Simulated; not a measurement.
# How electrons decay in Ca₂NF

Ca₂NF (space group R3̄m, No. 166); a = 3.543 Å and c = 17.465 Å. The states were computed for this cell by PBE. Shown are waves along the normal of the (101) plane, without any component across it: on the right those that travel, on the left how fast the others decay. Energies count from the highest filled level.

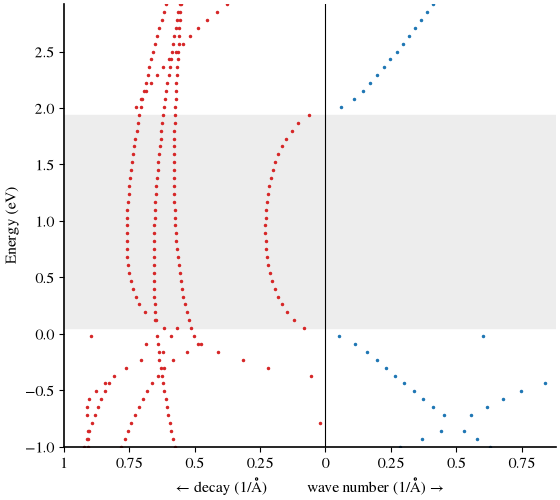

In the shaded range no wave travels along this direction; there every state dies off. The slowest one falls off by a factor e over 4.4 Å where it decays the fastest, 0.9 eV above the lower edge of that range. The chance to tunnel goes with the square of the amplitude: a layer 2.0 nm thick passes of the order of exp(−2 × 0.23 × 20) = 0.0001 of the waves at that energy. PBE makes the gap too small as a rule, and with it the decay. Whether Ca₂NF takes this structure at room conditions isn't tested here.

Cost of the run (SCF and transmission, PBE, Ca2NF, 4 atoms, k-mesh 7×7×7, cutoff 420 eV): 87 s of wall time on 2 threads of Arm Neoverse N1, overloaded host.
